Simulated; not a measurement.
**AlN (F-43m): Si_Al, q = −1**

One charge state (−1) of a substitutional impurity in AlN (F-43m), run in a cell of 54 host atoms with 1 Al taken out and 1 Si put in.

Method: plane-wave PAW DFT, r2SCAN; relaxation and single points of a defect supercell at fixed charge in a uniform background.

## Step 1: Starting point

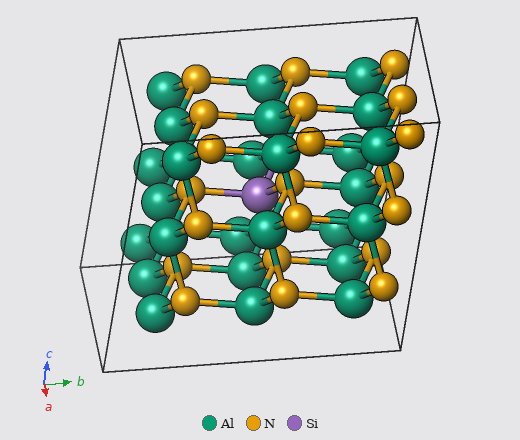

The cell as given, slightly off an axis (aluminium teal, nitrogen orange, silicon purple).

The cell holds 54 atoms: 26 Al, 27 N and 1 Si. Cell: a = 9.269 Å, b = 9.269 Å, c = 9.269 Å, α = 60.0°, β = 60.0°, γ = 60.0°. It derives from AlN (space group F-43m). Nearest the centre at fractional (0.333, 0.667, 0.667): Si35 at 0.00 Å, N34 at 1.89 Å, N30 at 1.89 Å, N18 at 1.89 Å, N36 at 1.89 Å, Al23 at 3.09 Å, Al31 at 3.09 Å, Al5 at 3.09 Å. The cell carries charge −1.

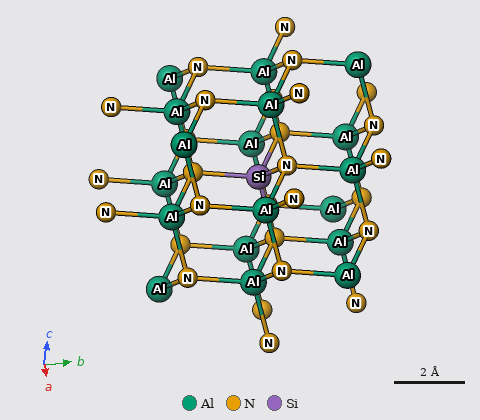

The atoms within 5 Å of the centre.

Coordinates:

```xyz
54
Lattice="0.0000 6.5542 6.5542 6.5542 0.0000 6.5542 6.5542 6.5542 0.0000" Properties=species:S:1:pos:R:3 pbc="T T T"
Al    0.0000    0.0000    0.0000
N     1.0924    1.0924    1.0924
Al    2.1847    2.1847    0.0000
N     3.2771    3.2771    1.0924
Al    4.3695    4.3695    0.0000
N     5.4618    5.4618    1.0924
Al    2.1847    0.0000    2.1847
N     3.2771    1.0924    3.2771
Al    4.3695    2.1847    2.1847
N     5.4618    3.2771    3.2771
Al    6.5542    4.3695    2.1847
N     7.6466    5.4618    3.2771
Al    4.3695    0.0000    4.3695
N     5.4618    1.0924    5.4618
Al    6.5542    2.1847    4.3695
N     7.6466    3.2771    5.4618
Al    8.7389    4.3695    4.3695
N     9.8313    5.4618    5.4618
Al    0.0000    2.1847    2.1847
N     1.0924    3.2771    3.2771
Al    2.1847    4.3695    2.1847
N     3.2771    5.4618    3.2771
Al    4.3695    6.5542    2.1847
N     5.4618    7.6466    3.2771
Al    2.1847    2.1847    4.3695
N     3.2771    3.2771    5.4618
Al    4.3695    4.3695    4.3695
N     5.4618    5.4618    5.4618
Al    6.5542    6.5542    4.3695
N     7.6466    7.6466    5.4618
Al    4.3695    2.1847    6.5542
N     5.4618    3.2771    7.6466
Al    6.5542    4.3695    6.5542
N     7.6466    5.4618    7.6466
Si    8.7389    6.5542    6.5542
N     9.8313    7.6466    7.6466
Al    0.0000    4.3695    4.3695
N     1.0924    5.4618    5.4618
Al    2.1847    6.5542    4.3695
N     3.2771    7.6466    5.4618
Al    4.3695    8.7389    4.3695
N     5.4618    9.8313    5.4618
Al    2.1847    4.3695    6.5542
N     3.2771    5.4618    7.6466
Al    4.3695    6.5542    6.5542
N     5.4618    7.6466    7.6466
Al    6.5542    8.7389    6.5542
N     7.6466    9.8313    7.6466
Al    4.3695    4.3695    8.7389
N     5.4618    5.4618    9.8313
Al    6.5542    6.5542    8.7389
N     7.6466    7.6466    9.8313
Al    8.7389    8.7389    8.7389
N     9.8313    9.8313    9.8313
```

Known beforehand: the electronic dielectric constant, 4.64, and the static one, 8.51, computed on the host (DFPT, PBEsol, on the r2SCAN cell), and a cell off the functional's own equilibrium shifts the ionic part.

The cell's shortest repeat is 9.3 Å.

## Step 2: Relaxation, r2SCAN

Each atom starts 0.05 Å or so off its site in a random direction: a symmetric start keeps its symmetry, and would miss off-centre moves and Jahn–Teller distortions. Forces are taken at one point at (¼, ¼, ¼). The cell holds 1 electron more than the neutral one, with a uniform background that keeps it neutral on the whole.

Contents of qm1.relax/input.yaml:

```yaml
crystal:
  lattice:
    - [0.0, 6.55418986, 6.55418986]
    - [6.55418986, 0.0, 6.55418986]
    - [6.55418986, 6.55418986, 0.0]
  atoms:
    - { symbol: Al, position: [0.0, 0.0, 0.0] }
    - { symbol: "N", position: [0.08333333, 0.08333333, 0.08333333] }
    - { symbol: Al, position: [0.0, 0.0, 0.33333333] }
    - { symbol: "N", position: [0.08333333, 0.08333333, 0.41666667] }
    - { symbol: Al, position: [0.0, 0.0, 0.66666667] }
    - { symbol: "N", position: [0.08333333, 0.08333333, 0.75] }
    - { symbol: Al, position: [0.0, 0.33333333, 0.0] }
    - { symbol: "N", position: [0.08333333, 0.41666667, 0.08333333] }
    - { symbol: Al, position: [0.0, 0.33333333, 0.33333333] }
    - { symbol: "N", position: [0.08333333, 0.41666667, 0.41666667] }
    - { symbol: Al, position: [0.0, 0.33333333, 0.66666667] }
    - { symbol: "N", position: [0.08333333, 0.41666667, 0.75] }
    - { symbol: Al, position: [0.0, 0.66666667, 0.0] }
    - { symbol: "N", position: [0.08333333, 0.75, 0.08333333] }
    - { symbol: Al, position: [0.0, 0.66666667, 0.33333333] }
    - { symbol: "N", position: [0.08333333, 0.75, 0.41666667] }
    - { symbol: Al, position: [0.0, 0.66666667, 0.66666667] }
    - { symbol: "N", position: [0.08333333, 0.75, 0.75] }
    - { symbol: Al, position: [0.33333333, 0.0, 0.0] }
    - { symbol: "N", position: [0.41666667, 0.08333333, 0.08333333] }
    - { symbol: Al, position: [0.33333333, 0.0, 0.33333333] }
    - { symbol: "N", position: [0.41666667, 0.08333333, 0.41666667] }
    - { symbol: Al, position: [0.33333333, 0.0, 0.66666667] }
    - { symbol: "N", position: [0.41666667, 0.08333333, 0.75] }
    - { symbol: Al, position: [0.33333333, 0.33333333, 0.0] }
    - { symbol: "N", position: [0.41666667, 0.41666667, 0.08333333] }
    - { symbol: Al, position: [0.33333333, 0.33333333, 0.33333333] }
    - { symbol: "N", position: [0.41666667, 0.41666667, 0.41666667] }
    - { symbol: Al, position: [0.33333333, 0.33333333, 0.66666667] }
    - { symbol: "N", position: [0.41666667, 0.41666667, 0.75] }
    - { symbol: Al, position: [0.33333333, 0.66666667, 0.0] }
    - { symbol: "N", position: [0.41666667, 0.75, 0.08333333] }
    - { symbol: Al, position: [0.33333333, 0.66666667, 0.33333333] }
    - { symbol: "N", position: [0.41666667, 0.75, 0.41666667] }
    - { symbol: Si, position: [0.33333333, 0.66666667, 0.66666667] }
    - { symbol: "N", position: [0.41666667, 0.75, 0.75] }
    - { symbol: Al, position: [0.66666667, 0.0, 0.0] }
    - { symbol: "N", position: [0.75, 0.08333333, 0.08333333] }
    - { symbol: Al, position: [0.66666667, 0.0, 0.33333333] }
    - { symbol: "N", position: [0.75, 0.08333333, 0.41666667] }
    - { symbol: Al, position: [0.66666667, 0.0, 0.66666667] }
    - { symbol: "N", position: [0.75, 0.08333333, 0.75] }
    - { symbol: Al, position: [0.66666667, 0.33333333, 0.0] }
    - { symbol: "N", position: [0.75, 0.41666667, 0.08333333] }
    - { symbol: Al, position: [0.66666667, 0.33333333, 0.33333333] }
    - { symbol: "N", position: [0.75, 0.41666667, 0.41666667] }
    - { symbol: Al, position: [0.66666667, 0.33333333, 0.66666667] }
    - { symbol: "N", position: [0.75, 0.41666667, 0.75] }
    - { symbol: Al, position: [0.66666667, 0.66666667, 0.0] }
    - { symbol: "N", position: [0.75, 0.75, 0.08333333] }
    - { symbol: Al, position: [0.66666667, 0.66666667, 0.33333333] }
    - { symbol: "N", position: [0.75, 0.75, 0.41666667] }
    - { symbol: Al, position: [0.66666667, 0.66666667, 0.66666667] }
    - { symbol: "N", position: [0.75, 0.75, 0.75] }
  host:
    repeats: [3, 3, 3]
    atoms:
      - { symbol: Al, position: [0.0, 0.0, 0.0] }
      - { symbol: "N", position: [0.25, 0.25, 0.25] }
total_charge: -1
basis:
  ecutwfc: 500
  xc_grid: 2
hamiltonian:
  xc: r2scan
  pseudopotentials: { kind: paw, paw: { folder: soft_1 } }
kpoints:
  mp_grid: { grid: [1, 1, 1], shift: [0.25, 0.25, 0.25] }
scf:
  occupations: { method: fixed }
  max_iter: 100
output:
  forces: true
  charged_corrections:
    epsilon: 4.64
    static_epsilon: 8.51
    defect_position: [0.333333, 0.666667, 0.666667]
relax:
  f_tol: 0.02
  max_steps: 80
  random_displacement: { amplitude: 0.05, seed: 61 }
checkpoint:
  write: "../qm1.relax.run"
  compress: false
  write_wavefunctions: true
  write_every: 100000
```

Started as:

```
$ dft run input.yaml --threads 4 --pin off --max-ram 7536MiB --backend cpu --events-out ev --progress --plain --runs-dir out
```

Numbers of over 12 decimals in the logs are rounded to 6 here.

Log:

```text
[... repeated set-up lines and file paths are left out, and long positions are rounded to six places ...]
Engine: dft, aarch64-unknown-linux-gnu
Pseudopotentials: kind: paw
Pseudopotential: Al, paw, valence charge 3, recommended cutoff 500 eV (meta_gga), soft_1/Al.paw
Pseudopotential: N, paw, valence charge 5, recommended cutoff 500 eV (meta_gga), soft_1/N.paw
Pseudopotential: Si, paw, valence charge 4, recommended cutoff 500 eV (meta_gga), soft_1/Si.paw
Functional definition: r2SCAN
  parameter k0 = 0.174
  parameter k1 = 0.065
  parameter a1 = 4.9479
  exchange = r2scan_x(k0 = k0, k1 = k1, a1 = a1)
  correlation = r2scan_c
Crystal: 54 atoms, lattice volume = 563.102 Å³
Basis set: ecut = 500 eV, 14331 PW (Γ), exchange–correlation on 144×144×144 points (8 copies of the dense FFT grid, shifted against one another)
Bands: 163, of which v1, the nominal top of the filled ones, is band 109 counted from 1 (108 counted from 0)
Symmetry: 1 space group operations
k-points: 1
Non-local potential: Al, projectors of the file, l = 0: 2, l = 1: 2, l = 2: 1
Non-local potential: N, projectors of the file, l = 0: 2, l = 1: 2, l = 2: 1
Non-local potential: Si, projectors of the file, l = 0: 2, l = 1: 2, l = 2: 1
PAW form: soft (Blöchl's): semilocal exchange-correlation on the pseudo side does not see the compensation charge
PAW frozen core: Al, regenerated for the run's functional (the file was generated under x = pbe(κ = 0.804, μ = 0.219515), c = pbe(β = 0.066725))
PAW frozen core: N, regenerated for the run's functional (the file was generated under x = pbe(κ = 0.804, μ = 0.219515), c = pbe(β = 0.066725))
PAW frozen core: Si, regenerated for the run's functional (the file was generated under x = pbe(κ = 0.804, μ = 0.219515), c = pbe(β = 0.066725))
PAW one-centre angular grid: Al, 302 points (default); XC on 160 Gauss nodes
PAW one-centre angular grid: N, 302 points (default); XC on 160 Gauss nodes
PAW one-centre angular grid: Si, 302 points (default); XC on 160 Gauss nodes
Initial density: superposition of atomic densities (chi_scale 0.1, normalization cell, long waves kept (reshape's long-wave potential 0.02 eV rms))
Initial wavefunctions: pseudopotential atomic-orbital guess
Functional: x = r2scan, c = r2scan; τ floored in thin density (d = 2e-4 eV/Å³)
SCF iter   1: F=—  HF=-25173.971101 eV  |F-HF|=—  |Δ(HF+E_count)|=         —  Δρ=1.31e-1  dr2=1.22e2  dr2_τ=1.44e1  ethr=3.10e-3  ⟨swp⟩=5.0  Hψ=541  notcnv=0  defer=51
preconditioner: auto → Resta (q_TF=auto, 2.329 Å⁻¹)  ε∞=3.3  [insulator: Δε(μ)=0.641 eV  Ē_g=15.234 eV  n_scr=112 (ndim 8)  ℏωp=23.1 eV  f_vac=0.000  ε∞_Penn≈3.3]
SCF iter   2: F=—  HF=-25144.923894 eV  |F-HF|=—  |Δ(HF+E_count)|=    2.90e1  Δρ=4.73e-2  dr2=7.94e0  dr2_τ=2.73e0  ethr=3.10e-3  ⟨swp⟩=4.0  Hψ=361  notcnv=0  defer=51
SCF iter   3: F=—  HF=-25147.298335 eV  |F-HF|=—  |Δ(HF+E_count)|=    2.37e0  Δρ=2.44e-2  dr2=2.08e0  dr2_τ=1.13e-1  ethr=3.10e-3  ⟨swp⟩=2.0  Hψ=174  notcnv=0  defer=51
SCF iter   4: F=—  HF=-25147.567009 eV  |F-HF|=—  |Δ(HF+E_count)|=   2.69e-1  Δρ=3.40e-3  dr2=1.07e-1  dr2_τ=7.48e-3  ethr=9.55e-4  ⟨swp⟩=3.0  Hψ=226  notcnv=0  defer=51
SCF iter   5: F=—  HF=-25147.558608 eV  |F-HF|=—  |Δ(HF+E_count)|=   8.40e-3  Δρ=1.32e-3  dr2=1.49e-2  dr2_τ=7.82e-4  ethr=4.89e-5  ⟨swp⟩=2.0  Hψ=223  notcnv=0  defer=52
SCF iter   6: F=—  HF=-25147.559342 eV  |F-HF|=—  |Δ(HF+E_count)|=   7.34e-4  Δρ=5.07e-4  dr2=1.66e-3  dr2_τ=9.80e-5  ethr=6.82e-6  ⟨swp⟩=2.0  Hψ=200  notcnv=0  defer=52
SCF iter   7: F=—  HF=-25147.559461 eV  |F-HF|=—  |Δ(HF+E_count)|=   1.20e-4  Δρ=1.86e-4  dr2=2.50e-4  dr2_τ=1.97e-5  ethr=7.62e-7  ⟨swp⟩=2.0  Hψ=235  notcnv=0  defer=52
SCF iter   8: F=—  HF=-25147.559550 eV  |F-HF|=—  |Δ(HF+E_count)|=   8.86e-5  Δρ=6.33e-5  dr2=3.26e-5  dr2_τ=1.52e-6  ethr=1.15e-7  ⟨swp⟩=2.0  Hψ=221  notcnv=0  defer=52
SCF iter   9: F=-25147.559558 eV  HF=-25147.559559 eV  |F-HF|=9.45e-7  |Δ(HF+E_count)|=   9.41e-6  Δρ=2.43e-5  dr2=4.99e-6  dr2_τ=3.49e-7  ethr=4.59e-9  ⟨swp⟩=4.0  Hψ=464  notcnv=0
SCF 1 converged in 9 iterations: F = -25147.559558 eV  dr2 = 4.99e-6
  greatest PAW one-centre occupation: 0.804 electrons in one spin orbital (limit 2), on the N atom at site 17 (counted from 0), in its partial waves of l = 0
relax step   1: F+E_penalty+E_count = -25147.55955835 eV  Δ(F+E_penalty+E_count) = +0.000e0 eV  max|allowed force component| = 2.169e0 eV/Å  Δτ_max = 0.0000 Å  (9 SCF iters, dr2 threshold 1.00e-5 eV, accepted)
[...]
relax step   2: F+E_penalty+E_count = -25148.73637904 eV  Δ(F+E_penalty+E_count) = -1.177e0 eV  max|allowed force component| = 1.372e0 eV/Å  Δτ_max = 0.0534 Å  (6 SCF iters, dr2 threshold 1.00e-4 eV, accepted)
relax step   3: F+E_penalty+E_count = -25149.34361072 eV  Δ(F+E_penalty+E_count) = -6.072e-1 eV  max|allowed force component| = 7.891e-1 eV/Å  Δτ_max = 0.1568 Å  (6 SCF iters, dr2 threshold 1.00e-4 eV, accepted)
relax step   4: F+E_penalty+E_count = -25149.60866774 eV  Δ(F+E_penalty+E_count) = -2.651e-1 eV  max|allowed force component| = 9.760e-1 eV/Å  Δτ_max = 0.0802 Å  (5 SCF iters, dr2 threshold 1.00e-4 eV, accepted)
[...]
relax step  11: F+E_penalty+E_count = -25150.01531470 eV  Δ(F+E_penalty+E_count) = -7.686e-4 eV  max|allowed force component| = 9.976e-2 eV/Å  Δτ_max = 0.0276 Å  (6 SCF iters, dr2 threshold 7.67e-7 eV, accepted)
relax step  12: F+E_penalty+E_count = -25150.01912868 eV  Δ(F+E_penalty+E_count) = -3.814e-3 eV  max|allowed force component| = 4.254e-2 eV/Å  Δτ_max = 0.0272 Å  (5 SCF iters, dr2 threshold 7.80e-6 eV, accepted)
relax step  13: F+E_penalty+E_count = -25150.01900617 eV  Δ(F+E_penalty+E_count) = +1.225e-4 eV  max|allowed force component| = 5.545e-2 eV/Å  Δτ_max = 0.0206 Å  (6 SCF iters, rejected (line search))
relax step  14: F+E_penalty+E_count = -25150.01912895 eV  Δ(F+E_penalty+E_count) = -2.650e-7 eV  max|allowed force component| = 4.264e-2 eV/Å  Δτ_max = 0.0000 Å  (6 SCF iters, accepted)
relax step  15: F+E_penalty+E_count = -25150.01900712 eV  Δ(F+E_penalty+E_count) = +1.218e-4 eV  max|allowed force component| = 5.531e-2 eV/Å  Δτ_max = 0.0206 Å  (6 SCF iters, rejected (line search))
[...]
relax step  16: F+E_penalty+E_count = -25150.01972136 eV  Δ(F+E_penalty+E_count) = -5.924e-4 eV  max|allowed force component| = 1.785e-2 eV/Å  Δτ_max = 0.0103 Å  (6 SCF iters, accepted)
NSCF: frozen V_eff on 1 k-points
the band table was solved once a step of the walk had ended and its energy, with any forces and stress, was formed, with the checks that follow a solve (935 applications of the Hamiltonian). They found nothing against the state; [...]
iter 1 solved again at ethr=1.69e-11 eV; its pass at ethr=3.10e-3 eV (dr2=3.68e-8 eV) is discarded
SCF iter   1: F=—  HF=-25150.019721 eV  |F-HF|=—  |Δ(HF+E_count)|=         —  Δρ=2.71e-6  dr2=3.69e-8  dr2_τ=6.04e-9  ethr=1.69e-11  ⟨swp⟩=1.0  Hψ=455  notcnv=0
SCF iter   2: F=-25150.019721 eV  HF=-25150.019721 eV  |F-HF|=2.95e-9  |Δ(HF+E_count)|=  1.46e-10  Δρ=1.11e-6  dr2=5.56e-9  dr2_τ=8.28e-10  ethr=1.69e-11  ⟨swp⟩=3.0  Hψ=377  notcnv=0
SCF 17 converged in 2 iterations: F = -25150.019721 eV  dr2 = 5.56e-9
NSCF: frozen V_eff on 1 k-points
the band table was solved once a step of the walk had ended and its energy, with any forces and stress, was formed, with the checks that follow a solve (643 applications of the Hamiltonian). They found nothing against the state; [...]
SCF converged after 2 iterations
Free energy (F): -25150.019721 eV
Harris-Foulkes:  -25150.019721 eV  (|F-HF|=2.95e-9)
Internal energy: -25150.019721 eV  (E = F + TS)
E sigma→0 (E₀):  -25150.019721 eV
Fermi energy:    10.002252 eV
--- Per-component energies (eV) ---
  E_band       = 330.385512
  E_kinetic    = 4301.573042
  E_local      = -5685.986300  (includes V_loc(G=0)·N_el)
  E_nonlocal   = 1188.541777
  E_hartree    = 2117.295948
  E_xc         = -2626.748840
  E_vxc        = -3215.606767  (∫ρ·V_xc dr)
  E_paw        = -16379.201937  (= ΣΔE_a)
  E_vpaw       = -664.088085  (= ΣTr[D̂ρ^β])
  E_aug_tail   = -0.000148  (compensation charges beyond the density's cutoff)
  E_vtau       = 171.360026  (kinetic-family band-sum trace: ∫τ·v_τ [+ j·A + Jᵃ·Aᵃ] dr)
  E_ewald      = -8063.055771
  E_core_change = -2.437493  (= ΣΔE_core)
  E_smearing   = -0.000000  (= −TS)
  E_closure    = 0.000000  (closes the sum)
  E_deformation_potential = -17.202000  (in the stress; not in F)
  Σ components = -25150.019721   (vs F -25150.019721, Δ=0.00e0)
--- Forces (eV/Å), atoms counted from 1 ---
  atom   1  Al     0.00043062    -0.00111085     0.00254639
  atom   2  N      0.00406728    -0.00214271    -0.00493454
  [... 2 atoms left out ...]
  atom   5  Al     0.00270708    -0.00287371     0.00025267
  [... 7 atoms left out ...]
  atom  13  Al    -0.00432665     0.00081275     0.00129545
  [... 4 atoms left out ...]
  atom  18  N     -0.01172844    -0.00175697    -0.00095044
  [... 4 atoms left out ...]
  atom  23  Al    -0.00622954     0.00354836    -0.00838120
  [... 6 atoms left out ...]
  atom  30  N     -0.00425336    -0.00592984    -0.00258325
  atom  31  Al    -0.00940724    -0.00780378    -0.00081206
  [... 2 atoms left out ...]
  atom  34  N     -0.00126381    -0.00193615    -0.00553375
  atom  35  Si    -0.00019477    -0.00655408    -0.01803747
  atom  36  N      0.01439087     0.00829945     0.01660120
  [... 16 atoms left out ...]
  atom  53  Al     0.00158322    -0.00283655    -0.00572228
  [... 1 atom left out ...]
  max |Σ_I F_I| component: 1.44e-2 eV/Å
--- Charged-cell corrections in eV (Makov–Payne, q = -1.000 e, ε = 8.510) ---
  F (periodic)     = -25150.019721  (uncorrected; the corrections below are reported, never added to it)
  E_corr1          = +0.295917  (monopole, q²α_M/2εL)
  F Makov-Payne    = -25149.723805  (F + E_corr1; no measured alignment; for a localised charge, not one spread in a band: unchecked)
  no potential alignment in this run, which stands beside a crystal: run the host's input off dft write-host-input, and read the two finished runs by dft place-levels (neither reads a slab, a wire or a sheet, whose cell leaves a vacuum)
--- Band table (eV) ---
  k-point 0: bands = ["-9.0672", "-8.3353", "-7.9219", "-7.8923", [... 155 left out ...] "18.0051", "18.5294", "18.5343", "18.5344"]
--- Relaxed structure (16 steps of the walk, 14 accepted, 0 SCFs on fresh bases) ---
  F+E_penalty+E_count = -25150.01972136 eV   max|allowed force component| = 1.785e-2 eV/Å
  atoms:
    - { symbol: Al, position: [0.001513, -0.000782, 0.000153] }
    - { symbol: N, position: [0.084264, 0.083096, 0.083947] }
    [... 2 atoms left out ...]
    - { symbol: Al, position: [0.000539, 0.001367, 0.668255] }
    [... 7 atoms left out ...]
    - { symbol: Al, position: [0.000485, 0.667331, 0.002353] }
    [... 4 atoms left out ...]
    - { symbol: N, position: [0.084031, 0.754078, 0.755037] }
    [... 4 atoms left out ...]
    - { symbol: Al, position: [0.334902, -0.003604, 0.668057] }
    [... 6 atoms left out ...]
    - { symbol: N, position: [0.421871, 0.416274, 0.755000] }
    - { symbol: Al, position: [0.334889, 0.667176, -0.002687] }
    [... 2 atoms left out ...]
    - { symbol: N, position: [0.421893, 0.754117, 0.417148] }
    - { symbol: Si, position: [0.312957, 0.645155, 0.646003] }
    - { symbol: N, position: [0.414142, 0.746383, 0.747340] }
    [... 16 atoms left out ...]
    - { symbol: Al, position: [0.664098, 0.667168, 0.668053] }
    [... 1 atom left out ...]
```

It took 2 min on 4 threads of Arm Neoverse V1, shared host; peak memory 1.2 GiB.

(Part 1 of 2 ends here.)

[Logs are printed without paths, hosts, clocks, repeated set-up lines and the standing remarks that a program may print on its own settings, such as how far it seeks lower states.]

[Hosts, paths, dates, database ids (printed as entryN), source tags and the programs' standing remarks are cut or masked in the printed files.]

[A defect's name tells the site on which it was built; relaxed atoms can leave that site.]

[For some hosts the program warned that the k-mesh of the response run may be too coarse for force constants and the static dielectric constant; such warnings are not shown here.]
